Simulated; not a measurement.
**W₆CO: single-point calculation**

W₆CO (slab, 8 atoms in the cell), computed with DFT PBE, scalar-relativistic, plane waves, PAW, PAW set soft_1, no spin polarisation.

The structure derives from an entry of the Crystallography Open Database. Figures and captions count atoms from 1; the log counts them from 0 in places.

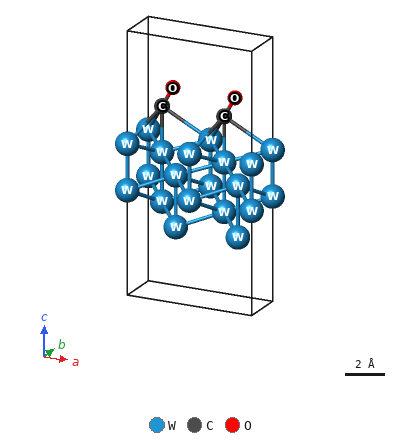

**Figure 1.** The structure (ball-and-stick view of the 2 × 1 repeat of the cell, with the vacuum cut short, seen slightly off an axis).

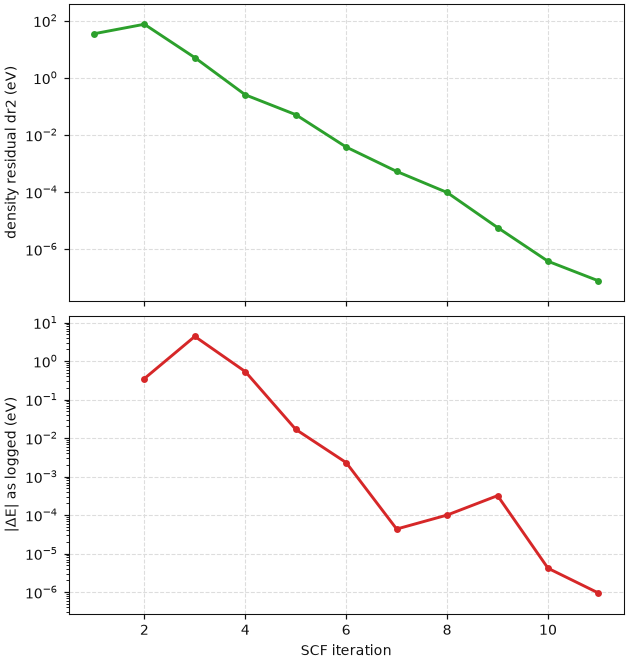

**Figure 2.** Convergence of the self-consistent field: density residual dr2 and size of the energy change against the SCF iteration. The residual comes down, with one marked jump up, by a factor of about 2, at step 2.

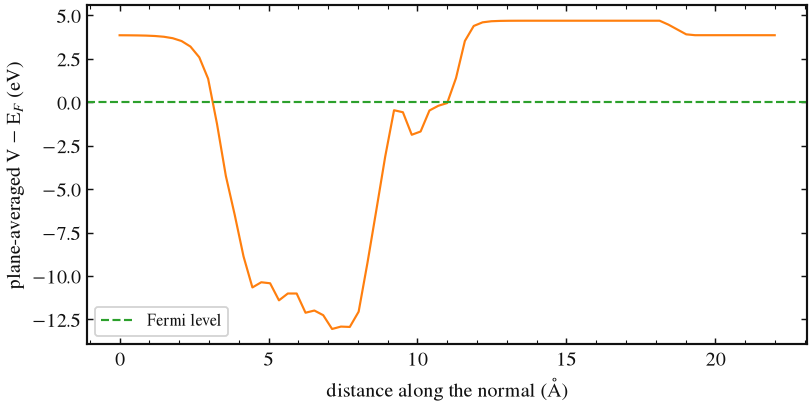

**Figure 3.** Plane average of the electrostatic potential energy of an electron across the cell, from the Fermi level. The vacuum level lies 4.69 eV above the Fermi level on the upper side and 3.86 eV on the lower.

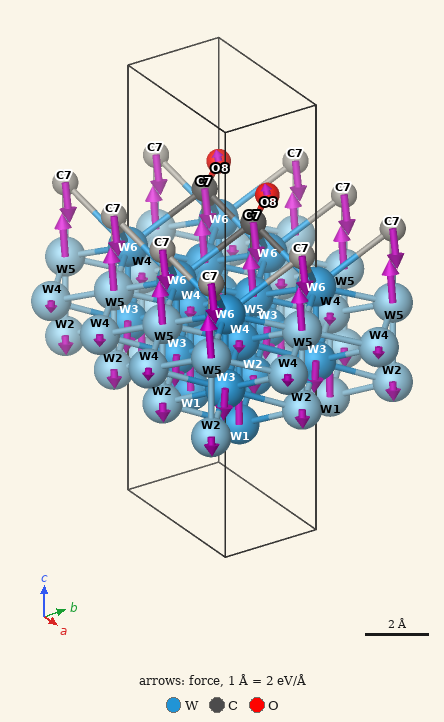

**Figure 4.** Forces on the atoms as pink arrows (ball-and-stick view of the 2 × 1 repeat of the cell, with the vacuum cut short, seen slightly off an axis; neighbours outside the cell are drawn fainter; atoms are numbered from 1 in the order of the input). The largest act on W1 (2.87 eV/Å); W5 (2.82 eV/Å); C7 (2.64 eV/Å); W3 (2.15 eV/Å), among others. The geometry is not a stationary point of this energy.

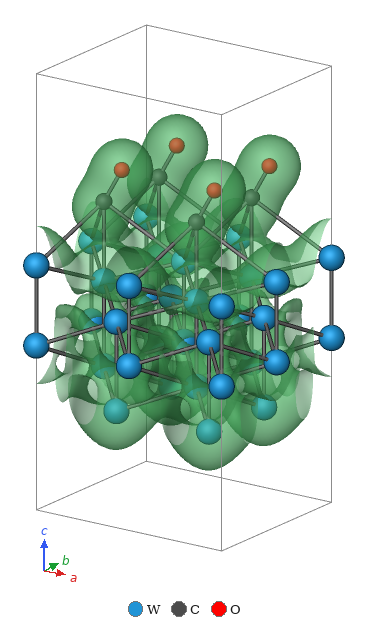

**Figure 5.** Isosurface of the valence charge density (pseudo) at 0.3 e/Å³ (green), seen slightly off an axis. Sticks mark near contacts. At this value the density is joined into sheets; it holds about 90 % of the electrons treated as valence (semicore included). On the grid the lowest density along these lines, outside the cores, is 3.5 e/Å³ (C–O, 1.16 Å), 0.36 e/Å³ (W–C, 2.43 Å), 0.77 e/Å³ (W–W, 2.45 Å) and 0.55 e/Å³ (W–W, 2.61 Å). The fields are those of the smooth PAW valence density.

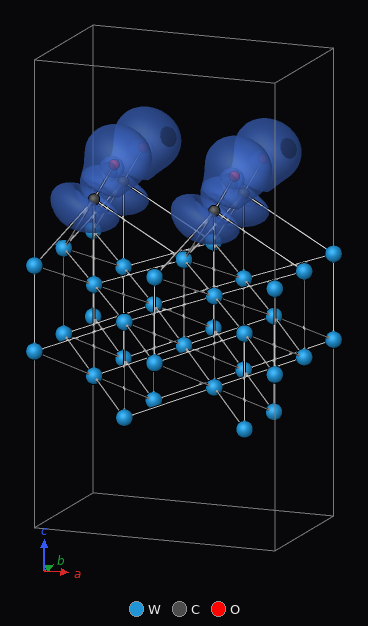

**Figure 6.** Isosurface of the ELF at 0.65 (blue), seen slightly off an axis. Core shells and regions of very low density are left out. Sticks mark near contacts. Counts are for one cell; the picture repeats the cell along the surface.  Values along the shortest contacts: C–O (1.16 Å): the ELF peaks at about 0.85 between the atoms (inside overlapping PAW spheres, so only a guide); a double or triple bond. W–C (2.43 Å): the ELF is about 0.15 at the midpoint.

These pictures come from the run below.

**The input**
```yaml
crystal:
  lattice:
    - [4.502430543, 0.0, 0.0]
    - [-2.2512152715, 3.899219229, 0.0]
    - [0.0, 0.0, 22.2918296674]
  atoms:
    - { symbol: W, position: [0.6666666667, 0.3333333333, 0.1794379403] }
    - { symbol: W, position: [0.3333333333, 0.6666666667, 0.2206662647] }
    - { symbol: W, position: [0.0, 0.0, 0.2618945892] }
    - { symbol: W, position: [0.6666666667, 0.3333333333, 0.3021974728] }
    - { symbol: W, position: [0.3333333333, 0.6666666667, 0.3377468718] }
    - { symbol: W, position: [0.0, 0.0, 0.3719672091] }
    - { symbol: C, position: [0.3333333333, 0.6666666667, 0.4468825492] }
    - { symbol: O, position: [0.482081061, 0.7410405305, 0.4919479154] }
basis:
  ecutwfc: 420
kpoints:
  mp_grid: { grid: [6, 6, 1] }
hamiltonian:
  xc: pbe
  pseudopotentials: { kind: paw, paw: { folder: soft_1 } }
scf:
  occupations: { method: gaussian, width: 0.1 }
output:
  forces: true
  eigenvalues: true
  write_density: true
  write_potential: true
  elf: true
  volumetric_format: npy
efield:
  axis: 3
  dipole_correction: true
  ramp_width: 0.04
```

Run as:
```bash
dft run input.yaml --threads 1 --pin off --max-ram 3072MiB --backend cpu --events-out ev --progress --plain --runs-dir out
```

**Output**
```
Engine: dft, aarch64-unknown-linux-gnu
Pseudopotentials: kind: paw
Pseudopotential: W, paw, valence charge 14, recommended cutoff 420 eV (normal), [file]
Pseudopotential: C, paw, valence charge 4, recommended cutoff 420 eV (normal), [file]
Pseudopotential: O, paw, valence charge 6, recommended cutoff 420 eV (normal), [file]
Functional definition: PBE
  parameter kappa = 0.804
  parameter beta = 0.06672455060314922
  exchange = pbe_x(kappa = kappa, mu = beta*pi^2/3)
  correlation = pbe_c(beta = beta)
Crystal: 8 atoms, lattice volume = 391.355 Å³
Basis set: ecut = 420 eV, 7665 PW (Γ), exchange–correlation on 64×64×300 points (8 copies of the dense FFT grid, shifted against one another)
Bands: 57, of which v1, the nominal top of the filled ones, is band 47 counted from 1 (46 counted from 0)
Symmetry: 2 space group operations
Space group: Cm (ITA 8), of the structure as read, at distance tolerance 7.3e-5 Å
k-points: 13 of 36 (time reversal used)
Non-local potential: W, projectors of the file, l = 0: 3, l = 1: 2, l = 2: 2, l = 3: 1
Non-local potential: C, projectors of the file, l = 0: 2, l = 1: 2, l = 2: 1
Non-local potential: O, projectors of the file, l = 0: 2, l = 1: 2, l = 2: 1
PAW form: soft (Blöchl's): semilocal exchange-correlation on the pseudo side does not see the compensation charge
PAW one-centre angular grid: W, 590 points (default); XC on 64 Gauss nodes
PAW one-centre angular grid: C, 110 points (default); XC on 64 Gauss nodes
PAW one-centre angular grid: O, 110 points (default); XC on 64 Gauss nodes
Initial density: superposition of atomic densities (neutral atoms: chi_scale 0, normalization atom)
Initial wavefunctions: pseudopotential atomic-orbital guess
Functional: x = pbe(κ = 0.804, μ = 0.2195149727645171), c = pbe(β = 0.06672455060314922)
SCF iter   1: F=—  HF=-63129.820864 eV  |F-HF|=—  |Δ(HF+E_count)|=         —  Δρ=4.83e-2  dr2=3.45e1  ethr=3.10e-3  p=0.000 e·Å  D=1.98e-8 V/Å  ΔV_dip=-0.00 eV  dr2_dipole=2.19e-1  V_vac-E_F(+/−)=6.74/6.74 eV  ⟨swp⟩=8.2  Hψ=3597  notcnv=0
efield: sawtooth ramp at fractional position 0.8157 (placed from the atoms, in the widest stretch of the axis that holds none; the zero of the levels goes with the place), width 0.0400; the density the first Hamiltonian is built on has a dipole p = 0.000 e·Å; the dipole correction subtracts the counter field D = 1.98e-8 V/Å, which shifts the + side's vacuum level by -0.00 eV against the − side's; the planar-averaged density in the ramp window peaks in size at 8.8e-7 e/Å³
preconditioner: auto → LDOS  [metal: Δε(μ)=0.051 eV  Ē_g=5.602 eV  σ=0.100 eV  W_gap=0.27  n_scr=80 (ndim 8)  ℏωp=12.5 eV  f_vac=0.588  D(μ)=5.29/eV (n_scr^D=10)  β→1.0]
SCF iter   2: F=—  HF=-63129.471354 eV  |F-HF|=—  |Δ(HF+E_count)|=   3.50e-1  Δρ=5.09e-2  dr2=7.43e1  ethr=3.10e-3  p=-0.210 e·Å  D=-9.71e-2 V/Å  ΔV_dip=2.16 eV  dr2_dipole=1.11e1  V_vac-E_F(+/−)=3.93/1.76 eV  ⟨swp⟩=4.8  Hψ=2011  notcnv=0  defer=41  recentre
SCF iter   3: F=—  HF=-63125.111975 eV  |F-HF|=—  |Δ(HF+E_count)|=    4.36e0  Δρ=1.59e-2  dr2=5.04e0  ethr=3.10e-3  p=0.010 e·Å  D=4.56e-3 V/Å  ΔV_dip=-0.10 eV  dr2_dipole=1.47e-1  V_vac-E_F(+/−)=5.16/5.26 eV  ⟨swp⟩=4.2  Hψ=1832  notcnv=0  defer=28
SCF iter   4: F=—  HF=-63124.580239 eV  |F-HF|=—  |Δ(HF+E_count)|=   5.32e-1  Δρ=4.04e-3  dr2=2.52e-1  ethr=3.10e-3  p=-0.071 e·Å  D=-3.29e-2 V/Å  ΔV_dip=0.73 eV  dr2_dipole=4.64e-2  V_vac-E_F(+/−)=4.82/4.09 eV  ⟨swp⟩=2.3  Hψ=1031  notcnv=0  defer=39
SCF iter   5: F=—  HF=-63124.563483 eV  |F-HF|=—  |Δ(HF+E_count)|=   1.68e-2  Δρ=1.91e-3  dr2=5.10e-2  ethr=2.68e-4  p=-0.076 e·Å  D=-3.51e-2 V/Å  ΔV_dip=0.78 eV  dr2_dipole=1.06e-3  V_vac-E_F(+/−)=4.70/3.92 eV  ⟨swp⟩=2.8  Hψ=1445  notcnv=0  defer=39
SCF iter   6: F=—  HF=-63124.561187 eV  |F-HF|=—  |Δ(HF+E_count)|=   2.30e-3  Δρ=6.90e-4  dr2=3.75e-3  ethr=5.43e-5  p=-0.078 e·Å  D=-3.59e-2 V/Å  ΔV_dip=0.80 eV  dr2_dipole=5.97e-5  V_vac-E_F(+/−)=4.69/3.90 eV  ⟨swp⟩=2.1  Hψ=932  notcnv=0  defer=39
SCF iter   7: F=—  HF=-63124.561231 eV  |F-HF|=—  |Δ(HF+E_count)|=   4.33e-5  Δρ=2.31e-4  dr2=5.27e-4  ethr=3.99e-6  p=-0.078 e·Å  D=-3.61e-2 V/Å  ΔV_dip=0.81 eV  dr2_dipole=1.72e-6  V_vac-E_F(+/−)=4.69/3.89 eV  ⟨swp⟩=2.2  Hψ=993  notcnv=0  defer=39
SCF iter   8: F=—  HF=-63124.561330 eV  |F-HF|=—  |Δ(HF+E_count)|=   9.99e-5  Δρ=8.81e-5  dr2=9.65e-5  ethr=5.61e-7  p=-0.080 e·Å  D=-3.68e-2 V/Å  ΔV_dip=0.82 eV  dr2_dipole=9.48e-6  V_vac-E_F(+/−)=4.69/3.87 eV  ⟨swp⟩=2.1  Hψ=950  notcnv=0  defer=39
SCF iter   9: F=—  HF=-63124.561649 eV  |F-HF|=—  |Δ(HF+E_count)|=   3.19e-4  Δρ=2.58e-5  dr2=5.72e-6  ethr=1.03e-7  p=-0.080 e·Å  D=-3.72e-2 V/Å  ΔV_dip=0.83 eV  dr2_dipole=2.95e-8  V_vac-E_F(+/−)=4.69/3.86 eV  ⟨swp⟩=2.0  Hψ=1000  notcnv=0  defer=39
SCF iter  10: F=—  HF=-63124.561654 eV  |F-HF|=—  |Δ(HF+E_count)|=   4.15e-6  Δρ=9.15e-6  dr2=3.78e-7  ethr=6.08e-9  p=-0.081 e·Å  D=-3.73e-2 V/Å  ΔV_dip=0.83 eV  dr2_dipole=5.84e-9  V_vac-E_F(+/−)=4.69/3.86 eV  ⟨swp⟩=2.6  Hψ=1047  notcnv=0  defer=39
SCF iter  11: F=-63124.561655 eV  HF=-63124.561655 eV  |F-HF|=9.09e-8  |Δ(HF+E_count)|=   9.43e-7  Δρ=3.19e-6  dr2=7.81e-8  ethr=1.06e-10  p=-0.081 e·Å  D=-3.73e-2 V/Å  ΔV_dip=0.83 eV  dr2_dipole=7.40e-9  V_vac-E_F(+/−)=4.69/3.86 eV  ⟨swp⟩=23.9  Hψ=6908  notcnv=0
SCF 1 converged in 11 iterations: F = -63124.561655 eV  dr2 = 7.81e-8
  greatest PAW one-centre occupation: 0.999 electrons in one spin orbital (limit 2), on the W atom at site 1 (counted from 0), in its partial waves of l = 0
WARN: The output density's exchange-correlation potential varies sharply where the density is thin. Do not read a vacuum level from v_tot or v_xc, or from such a field of the output density. On a cell that repeats whose density bears no net charge and no dipole along the vacuum's axis use v_es (v_loc + v_h of the components); under efield.dipole_correction with no amplitude use v_es + v_field, which holds any external_charges[].barrier, or the levels of the report's work_function block, which leave it out; under a non-zero efield.amplitude the vacuum is tilted and has no level; on a cell that repeats and bears such a dipole with no correction it is tilted too, and efield.dipole_correction with no amplitude gives each side of its ramp a level where efield: is served; in a cell that repeats whose density bears a net charge (total_charge, or a fill off its count) it is curved and has none; of a slab under crystal.periodic whose density bears no net charge use v_es, which has a level on each side, short of where the two are joined; of another it falls or rises all the way out and has none; of a slab beside external_charges read slab_vacuum_level instead, which it has where they leave it neutral. The grid or the basis barely resolves most such structure, and the values can differ between equally converged runs; as a rule a tighter scf.convergence.dr2_threshold does not remove it. Where the density itself ripples (under the LDA too) a higher basis.ecutwfc lessens it. The files hold the spikes' plane waves up to the density's cutoff. Files: v_tot_of_output_density and the like, and their columns of v_z.tsv (output.write_potential); v_xc_of_output_density and the like, and their columns of v_comp_z.tsv (output.write_potential_components). Measured: with its Gaussian average of σ = 0.25 Å subtracted twice, the exchange-correlation potential is over 0.1 eV at 371 of the grid points where the equally averaged density (valence and model cores) is under 1e-3 e/Å³, and 0.714 eV at the most among them, at an averaged density of 8.0e-4 e/Å³. The input density's (outcome.potential() and, of a run that writes arrays, v_tot and v_xc) is over 0.1 eV, so measured, at 612 points of its own thin density, 0.717 eV at the most. See output.write_potential in the manual, Limitations
SCF converged after 11 iterations
Free energy (F): -63124.561655 eV
Harris-Foulkes:  -63124.561655 eV  (|F-HF|=9.09e-8)
Internal energy: -63124.531712 eV  (E = F + TS)
E sigma→0 (E₀):  -63124.546683 eV
Entropy (-TS):   -0.029943 eV (-3.743 meV/atom)
Fermi energy:    2.784230 eV
Dipole field:    D = -0.037396 V/Å  (p = -0.080879 e·Å, saw-weighted, corrected)
Work function:   Φ+ = 4.6911 eV   Φ− = 3.8575 eV
Levels:          The Fermi level and band energies are counted from a zero that moves with the ramp; work functions are not
--- Per-component energies (eV) ---
  E_band       = -2205.820746
  E_kinetic    = 2766.386940
  E_local      = -87673.882610  (includes V_loc(G=0)·N_el)
  E_nonlocal   = -70.596349
  E_hartree    = 42659.909259
  E_xc         = -1711.275888
  E_vxc        = -1518.984068  (∫ρ·V_xc dr)
  E_paw        = -51729.413840  (= ΣΔE_a)
  E_vpaw       = -1025.705762  (= ΣTr[D̂ρ^β])
  E_aug_tail   = 0.001669  (compensation charges beyond the density's cutoff)
  E_efield     = 0.001512  (sawtooth field / dipole correction)
  E_vefield    = -2.815607  (∫n·V_field dr)
  E_ewald      = 32634.337596
  E_smearing   = -0.029943  (= −TS)
  E_closure    = -0.000000  (closes the sum)
  Σ components = -63124.561655   (vs F -63124.561655, Δ=0.00e0)
--- Forces (eV/Å), atoms counted from 1 ---
  atom   1  W     -0.07467495    -0.04311360     2.86684088
  atom   2  W      0.07057212     0.04074483    -1.26180878
  atom   3  W     -0.13890590    -0.08019736    -2.14440939
  atom   4  W     -0.02096453    -0.01210388    -0.81911259
  atom   5  W     -0.24228475    -0.13988317     2.80616084
  atom   6  W      0.26470895     0.15282978     0.42561665
  atom   7  C      0.32310310     0.18654366    -2.60952230
  atom   8  O     -0.18154700    -0.10481621     0.73620509
  max |Σ_I F_I| component: 2.96e-5 eV/Å
--- Band table (eV; the first three rows and the last of 13) ---
  k-point 0: bands = ["-71.2991", "-71.2057", "-71.1389", "-71.0975", "-70.9665", "-70.7757", "-36.0410", "-35.8046", "-35.7933", "-35.6736", "-35.6705", "-35.6677", "-35.5608", "-35.4243", "-35.4194", "-35.2622", "-35.2584", "-35.2390", "-34.9126", "-34.8613", "-34.8557", "-34.8132", "-34.7663", "-34.7566", "-21.4950", "-7.0578", "-5.6010", "-4.4150", "-4.2201", "-3.7806", "-2.1756", "-2.1564", "-2.1122", "-0.4348", "-0.4329", "-0.2349", "-0.0312", "0.1439", "0.1478", "0.5900", "0.6013", "1.0958", "1.3980", "1.4304", "1.6786", "1.6887", "2.1542", "3.4063", "3.5505", "3.8847", "4.3351", "4.3428", "4.4542", "4.9926", "5.0175", "5.4671", "5.5369"]
  k-point 1: bands = ["-71.2914", "-71.2098", "-71.1374", "-71.0968", "-70.9707", "-70.7777", "-36.0645", "-35.9056", "-35.8460", "-35.7030", "-35.6019", "-35.5846", "-35.5369", "-35.4202", "-35.3773", "-35.2555", "-35.2439", "-35.2007", "-34.9350", "-34.9007", "-34.8598", "-34.8167", "-34.7688", "-34.7572", "-21.4936", "-7.0269", "-5.2788", "-4.3944", "-4.2623", "-3.7030", "-2.2387", "-2.0022", "-1.9236", "-0.8687", "-0.6842", "-0.4930", "-0.1582", "0.1817", "0.2389", "0.6931", "0.7200", "1.2429", "1.3960", "1.6778", "1.9395", "1.9721", "2.3931", "3.2767", "3.3685", "3.8222", "4.1287", "4.2394", "4.5667", "4.7435", "4.9148", "5.3055", "5.4759"]
  k-point 2: bands = ["-71.2725", "-71.2212", "-71.1343", "-71.0951", "-70.9795", "-70.7817", "-36.1159", "-36.0146", "-35.8295", "-35.7333", "-35.6198", "-35.5647", "-35.4043", "-35.3669", "-35.3151", "-35.2601", "-35.2143", "-35.1900", "-35.0255", "-34.9302", "-34.8640", "-34.8201", "-34.7607", "-34.7450", "-21.4908", "-6.9842", "-4.6897", "-4.3420", "-4.1167", "-3.5056", "-2.2952", "-2.0677", "-1.3717", "-1.2983", "-0.9706", "-0.4601", "-0.1638", "0.0766", "0.2260", "0.6401", "0.6486", "1.0311", "1.4186", "1.7030", "2.3869", "2.4665", "2.6198", "2.9062", "3.2599", "3.8629", "3.9497", "4.1762", "4.2752", "4.5422", "4.7822", "5.0649", "5.2773"]
  k-point 12: bands = ["-71.2578", "-71.2321", "-71.1326", "-71.0941", "-70.9841", "-70.7838", "-36.1388", "-36.0493", "-35.8329", "-35.6936", "-35.5758", "-35.5707", "-35.4635", "-35.3400", "-35.3320", "-35.2418", "-35.1930", "-35.1800", "-35.0532", "-34.9387", "-34.8646", "-34.8265", "-34.7462", "-34.7310", "-21.4888", "-6.9976", "-4.6200", "-4.2718", "-3.9252", "-3.0115", "-2.3782", "-2.2477", "-1.8357", "-0.6513", "-0.5822", "-0.4059", "-0.0806", "0.0109", "0.1129", "0.1848", "0.4853", "0.9274", "1.3577", "1.5770", "2.0964", "2.6243", "2.6871", "2.8919", "2.9662", "3.4973", "4.2421", "4.3168", "4.4253", "4.5687", "5.1721", "5.1912", "5.4285"]
```

**Key numbers**

- outcome: converged
- electrons treated: 94
- free energy: −63124.5617 eV
- work function, top face: 4.69 eV
- work function, bottom face: 3.86 eV
- Fermi energy: 2.784 eV
- gap on the k-point mesh: none (metallic)
- work function (upper face): 4.69 eV
- largest force (length of the vector): 2.868 eV/Å
- hardware: 1 thread of Arm Neoverse V2, 24 GiB of memory available, shared host
- wall time: 45 s
- peak memory: 0.59 GiB

**Remarks**

Warnings of the run: the exchange-correlation potential is rough where the density is thin. Spin–orbit coupling is left out, which matters for W.
